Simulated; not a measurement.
**CH₆BOSi radical: single points with varied inputs**

Aim: run CH₆BOSi radical under a spread of inputs, and see what each costs and gives.

Program: an electronic-structure code, Gaussian basis. Level of theory: the settings change from run to run. These are calculated values, not measurements.

### Step 1. The relaxed structure

An earlier PBE0-D4 in a triple-zeta def2 set relaxation fixed the geometry.

SMILES `C[B]O[SiH3]`, 10 atoms, charge 0, spin multiplicity 2.

Atoms are counted from 1 here; the program's logs count them from 0.

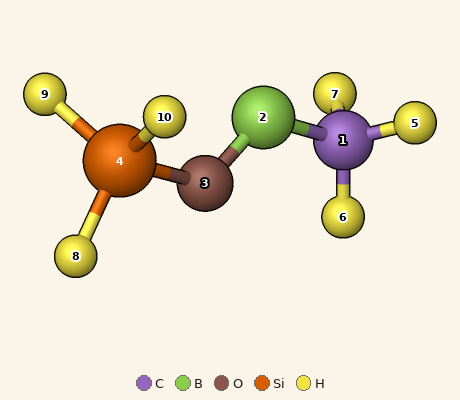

The geometry (carbon purple, boron green, oxygen brown, silicon orange, hydrogen yellow); atoms are numbered from 1 in the order of the file.

Coordinates:

```xyz
10
CH6BOSi
C    -0.4755    1.5281   -1.3333
B    -0.3143    0.6353   -0.0694
O     0.2885   -0.5597   -0.0355
Si    0.4849   -1.5265    1.3095
H     0.0907    2.4553   -1.1963
H    -0.1246    1.0322   -2.2448
H    -1.5181    1.8297   -1.4643
H     1.2114   -2.7298    0.8438
H    -0.8392   -1.9048    1.8576
H     1.2796   -0.8108    2.3356
```

### Step 2. HSE06/def2-SVPD

Set apart from the defaults: D3(BJ) with three-body dispersion.

The input, in.yaml:

```yaml
crystal:
  periodic: [false, false, false]
  atoms:
    - {symbol: C, position_ang: [-0.475536, 1.528132, -1.333254]}
    - {symbol: B, position_ang: [-0.314300, 0.635271, -0.069412]}
    - {symbol: O, position_ang: [0.288501, -0.559653, -0.035456]}
    - {symbol: Si, position_ang: [0.484870, -1.526507, 1.309469]}
    - {symbol: H, position_ang: [0.090675, 2.455253, -1.196307]}
    - {symbol: H, position_ang: [-0.124632, 1.032154, -2.244814]}
    - {symbol: H, position_ang: [-1.518117, 1.829688, -1.464349]}
    - {symbol: H, position_ang: [1.211385, -2.729848, 0.843767]}
    - {symbol: H, position_ang: [-0.839230, -1.904815, 1.857638]}
    - {symbol: H, position_ang: [1.279585, -0.810774, 2.335617]}
basis:
  gaussian: {orbitals: def2-SVPD}
magnetization: {spin_polarized: true, initial_magnetization: 1}
hamiltonian: {xc: {name: HSE06}, dispersion: d3bjatm}
output: {forces: true}
```

The run is started by

```console
$ dft run in.yaml --threads 4 --pin off --events-out ev --progress --plain --max-ram 10444MiB
```

What it wrote, cut to the lines that bear on the results:

```text
Functional definition: HSE06
  name "HSE06"
  cite "Heyd, Scuseria & Ernzerhof, J. Chem. Phys. 118, 8207 (2003) doi:10.1063/1.1564060"
  cite "Krukau, Vydrov, Izmaylov & Scuseria, J. Chem. Phys. 125, 224106 (2006) doi:10.1063/1.2404663"
  cite "Heyd & Scuseria, J. Chem. Phys. 120, 7274 (2004) doi:10.1063/1.1668634"
  cite "Ernzerhof & Perdew, J. Chem. Phys. 109, 3313 (1998) doi:10.1063/1.476928"
  cite "Perdew, Burke & Ernzerhof, Phys. Rev. Lett. 77, 3865 (1996) doi:10.1103/PhysRevLett.77.3865"
  parent pbe
[...]
  # The whole range is PBE's own exchange, as in plane waves. The composition of these papers is wPBEh.
[...]
1142 factors; their error is unknown
167 factors; integrals over basis functions are off by at most 3.6e-7 eV
[...]
mean field -11722.55453590 eV, -430.7959333616 hartree, gradient 2.1e-5 eV, S^2 0.752189; 0 other end points of the search recorded, 0 dependent functions left out
[...]
reference -11722.55459502 eV, -430.7959355340 hartree; 20, 19 occupied and 115, 116 virtual orbitals, 1142 factors
Total energy: -11722.66866514 eV, -430.8001275337 hartree
Atom 0 at    -0.475536     1.528132    -1.333254 Å, force     0.017963    -0.111322     0.136375 eV/Å
Atom 1 at    -0.314300     0.635271    -0.069412 Å, force    -0.031708     0.060338     0.008428 eV/Å
Atom 2 at     0.288501    -0.559653    -0.035456 Å, force    -0.076864     0.444901    -0.684019 eV/Å
Atom 3 at     0.484870    -1.526507     1.309469 Å, force     0.115335    -0.502708     0.642694 eV/Å
Atom 4 at     0.090675     2.455253    -1.196307 Å, force     0.122398     0.210306     0.033089 eV/Å
Atom 5 at    -0.124632     1.032154    -2.244814 Å, force     0.082449    -0.122432    -0.188356 eV/Å
Atom 6 at    -1.518117     1.829688    -1.464349 Å, force    -0.239945     0.076491    -0.028939 eV/Å
Atom 7 at     1.211385    -2.729848     0.843767 Å, force     0.063137    -0.105035    -0.041174 eV/Å
Atom 8 at    -0.839230    -1.904815     1.857638 Å, force    -0.121417    -0.024203     0.039347 eV/Å
Atom 9 at     1.279585    -0.810774     2.335617 Å, force     0.068653     0.073665     0.082556 eV/Å
Dipole moment:     0.042406    -0.063430    -0.021329 e Å
```

Run time: 4.1 s. Hardware: 4 threads of Arm Neoverse N1, shared host.

Largest force 0.824 eV/Å, dipole 0.38 D, ⟨S²⟩ 0.752.

### Step 3. B3LYP5/def2-mTZVPP

This run has atoms shaken by 0.03 Å.

The input, in.yaml:

```yaml
crystal:
  periodic: [false, false, false]
  atoms:
    - {symbol: C, position_ang: [-0.462636, 1.537140, -1.372194]}
    - {symbol: B, position_ang: [-0.241799, 0.613691, -0.080702]}
    - {symbol: O, position_ang: [0.265483, -0.562056, -0.023927]}
    - {symbol: Si, position_ang: [0.428421, -1.546367, 1.358797]}
    - {symbol: H, position_ang: [0.039334, 2.452021, -1.192180]}
    - {symbol: H, position_ang: [-0.072066, 1.058479, -2.295960]}
    - {symbol: H, position_ang: [-1.539340, 1.876842, -1.480877]}
    - {symbol: H, position_ang: [1.239609, -2.746370, 0.853298]}
    - {symbol: H, position_ang: [-0.836633, -1.951875, 1.824730]}
    - {symbol: H, position_ang: [1.224338, -0.846804, 2.300844]}
basis:
  gaussian: {orbitals: def2-mTZVPP}
magnetization: {spin_polarized: true, initial_magnetization: 1}
hamiltonian: {xc: {name: B3LYP5}}
output: {forces: true}
```

The command is unchanged.

What it wrote, cut to the lines that bear on the results:

```text
Functional definition: B3LYP5
  name "B3LYP5"
  cite "Stephens, Devlin, Chabalowski & Frisch, J. Phys. Chem. 98, 11623 (1994) doi:10.1021/j100096a001"
  cite "Becke, Phys. Rev. A 38, 3098 (1988) doi:10.1103/PhysRevA.38.3098"
  cite "Lee, Yang & Parr, Phys. Rev. B 37, 785 (1988) doi:10.1103/PhysRevB.37.785"
  cite "Vosko, Wilk & Nusair, Can. J. Phys. 58, 1200 (1980) doi:10.1139/p80-159"
[...]
1104 factors; integrals over basis functions are off by at most 1.3e-3 eV
[...]
mean field -11734.27221128 eV, -431.2265499892 hartree, gradient 1.8e-5 eV, S^2 0.751842; 0 other end points of the search recorded, 0 dependent functions left out
[...]
reference -11734.27248508 eV, -431.2265600513 hartree; 20, 19 occupied and 99, 100 virtual orbitals, 1104 factors
Total energy: -11734.27248508 eV, -431.2265600513 hartree
Atom 0 at    -0.462636     1.537140    -1.372194 Å, force    -1.177700    -1.109936     0.177577 eV/Å
Atom 1 at    -0.241799     0.613691    -0.080702 Å, force    -1.455148     2.957553    -0.580161 eV/Å
Atom 2 at     0.265483    -0.562056    -0.023927 Å, force     0.966689    -2.672061     0.360396 eV/Å
Atom 3 at     0.428421    -1.546367     1.358797 Å, force     1.525189    -0.753349    -2.111401 eV/Å
Atom 4 at     0.039334     2.452021    -1.192180 Å, force     0.850201     1.080581     0.068972 eV/Å
Atom 5 at    -0.072066     1.058479    -2.295960 Å, force    -0.352128     0.306898     0.301379 eV/Å
Atom 6 at    -1.539340     1.876842    -1.480877 Å, force     1.014039    -0.721809    -0.004740 eV/Å
Atom 7 at     1.239609    -2.746370     0.853298 Å, force    -0.578146     0.627754     0.332100 eV/Å
Atom 8 at    -0.836633    -1.951875     1.824730 Å, force    -1.287429    -0.324121     0.514637 eV/Å
Atom 9 at     1.224338    -0.846804     2.300844 Å, force     0.494433     0.608491     0.941242 eV/Å
Dipole moment:     0.035198    -0.183119     0.105289 e Å
```

Wall time 3.5 s (4 threads of Arm Neoverse N1, shared host).

Largest force 3.347 eV/Å, dipole 1.03 D, ⟨S²⟩ 0.752.

### Step 4. BLYP/aug-cc-pVTZ

This run has charge +1, multiplicity 1, D3(BJ) dispersion.

The input, in.yaml:

```yaml
crystal:
  periodic: [false, false, false]
  atoms:
    - {symbol: C, position_ang: [-0.475536, 1.528132, -1.333254]}
    - {symbol: B, position_ang: [-0.314300, 0.635271, -0.069412]}
    - {symbol: O, position_ang: [0.288501, -0.559653, -0.035456]}
    - {symbol: Si, position_ang: [0.484870, -1.526507, 1.309469]}
    - {symbol: H, position_ang: [0.090675, 2.455253, -1.196307]}
    - {symbol: H, position_ang: [-0.124632, 1.032154, -2.244814]}
    - {symbol: H, position_ang: [-1.518117, 1.829688, -1.464349]}
    - {symbol: H, position_ang: [1.211385, -2.729848, 0.843767]}
    - {symbol: H, position_ang: [-0.839230, -1.904815, 1.857638]}
    - {symbol: H, position_ang: [1.279585, -0.810774, 2.335617]}
basis:
  gaussian: {orbitals: aug-cc-pVTZ}
total_charge: 1
hamiltonian: {xc: {name: BLYP}, dispersion: d3bj}
output: {forces: true}
```

Launched as before.

What it wrote, cut to the lines that bear on the results:

```text
Functional definition: BLYP
  name "BLYP"
  cite "Becke, Phys. Rev. A 38, 3098 (1988) doi:10.1103/PhysRevA.38.3098"
  cite "Lee, Yang & Parr, Phys. Rev. B 37, 785 (1988) doi:10.1103/PhysRevB.37.785"
[...]
1369 factors; their error is unknown
[...]
mean field -11729.18810081 eV, -431.0397123757 hartree, gradient 5.2e-5 eV, S^2 0.000000; 0 other end points of the search recorded, 0 dependent functions left out
[...]
reference -11729.18849961 eV, -431.0397270312 hartree; 19, 19 occupied and 307, 307 virtual orbitals, 1369 factors
Total energy: -11729.55246755 eV, -431.0531026064 hartree
Atom 0 at    -0.475536     1.528132    -1.333254 Å, force    -1.010359     1.466768     1.444484 eV/Å
Atom 1 at    -0.314300     0.635271    -0.069412 Å, force     2.758481    -3.670856    -4.082056 eV/Å
Atom 2 at     0.288501    -0.559653    -0.035456 Å, force    -2.502357     4.762908     0.289873 eV/Å
Atom 3 at     0.484870    -1.526507     1.309469 Å, force     0.926366    -2.993587     2.726266 eV/Å
Atom 4 at     0.090675     2.455253    -1.196307 Å, force     0.050273     0.229822    -0.024292 eV/Å
Atom 5 at    -0.124632     1.032154    -2.244814 Å, force     0.162725    -0.619604     0.324944 eV/Å
Atom 6 at    -1.518117     1.829688    -1.464349 Å, force    -0.169257     0.162051    -0.129355 eV/Å
Atom 7 at     1.211385    -2.729848     0.843767 Å, force    -0.042166     0.150507    -0.155780 eV/Å
Atom 8 at    -0.839230    -1.904815     1.857638 Å, force    -0.125826     0.235174    -0.205938 eV/Å
Atom 9 at     1.279585    -0.810774     2.335617 Å, force    -0.047878     0.276819    -0.188146 eV/Å
Dipole moment:    -0.307287     0.706508    -0.216533 e Å
```

It took 6.5 s on 4 threads of Arm Neoverse N1, shared host; peak memory 0.47 GiB.

Largest force 6.144 eV/Å.

### Step 5. B3LYP5/def2-TZVPD

Set apart from the defaults: multiplicity 4.

in.yaml, as its differences from that of step 4:

```diff
@@ -14,5 +14,5 @@
 basis:
-  gaussian: {orbitals: aug-cc-pVTZ}
-total_charge: 1
-hamiltonian: {xc: {name: BLYP}, dispersion: d3bj}
+  gaussian: {orbitals: def2-TZVPD}
+magnetization: {spin_polarized: true, initial_magnetization: 3}
+hamiltonian: {xc: {name: B3LYP5}}
 output: {forces: true}
```

The command is unchanged.

What it wrote, cut to the lines that bear on the results:

```text
Functional definition: B3LYP5
  name "B3LYP5"
  cite "Stephens, Devlin, Chabalowski & Frisch, J. Phys. Chem. 98, 11623 (1994) doi:10.1021/j100096a001"
  cite "Becke, Phys. Rev. A 38, 3098 (1988) doi:10.1103/PhysRevA.38.3098"
  cite "Lee, Yang & Parr, Phys. Rev. B 37, 785 (1988) doi:10.1103/PhysRevB.37.785"
  cite "Vosko, Wilk & Nusair, Can. J. Phys. 58, 1200 (1980) doi:10.1139/p80-159"
[...]
1118 factors; their error is unknown
[...]
mean field -11727.58847641 eV, -430.9809272632 hartree, gradient 6.4e-6 eV, S^2 3.757110; 9 other end points of the search recorded, 0 dependent functions left out
[...]
reference -11727.58879417 eV, -430.9809389407 hartree; 21, 18 occupied and 190, 193 virtual orbitals, 1118 factors
Total energy: -11727.58879417 eV, -430.9809389407 hartree
Atom 0 at    -0.475536     1.528132    -1.333254 Å, force    -1.013365     0.555650    -2.920848 eV/Å
Atom 1 at    -0.314300     0.635271    -0.069412 Å, force    -1.645320     3.467021     2.972210 eV/Å
Atom 2 at     0.288501    -0.559653    -0.035456 Å, force     2.751410    -3.764489     0.255584 eV/Å
Atom 3 at     0.484870    -1.526507     1.309469 Å, force    -0.705072    -0.927422    -1.174638 eV/Å
Atom 4 at     0.090675     2.455253    -1.196307 Å, force     0.769024     0.185183     0.598655 eV/Å
Atom 5 at    -0.124632     1.032154    -2.244814 Å, force    -0.056742     0.005625    -0.046580 eV/Å
Atom 6 at    -1.518117     1.829688    -1.464349 Å, force    -0.197976    -0.295776    -0.059205 eV/Å
Atom 7 at     1.211385    -2.729848     0.843767 Å, force     0.008544     0.122547     0.082275 eV/Å
Atom 8 at    -0.839230    -1.904815     1.857638 Å, force     0.002946     0.116501     0.201236 eV/Å
Atom 9 at     1.279585    -0.810774     2.335617 Å, force     0.086553     0.535159     0.091310 eV/Å
Dipole moment:     0.271592    -0.292489     0.010623 e Å
```

It took 47 s on 4 threads of Arm Neoverse N1, shared host; peak memory 0.71 GiB.

Largest force 4.854 eV/Å, dipole 1.92 D, ⟨S²⟩ 3.757.

[end of part 1 of 2]
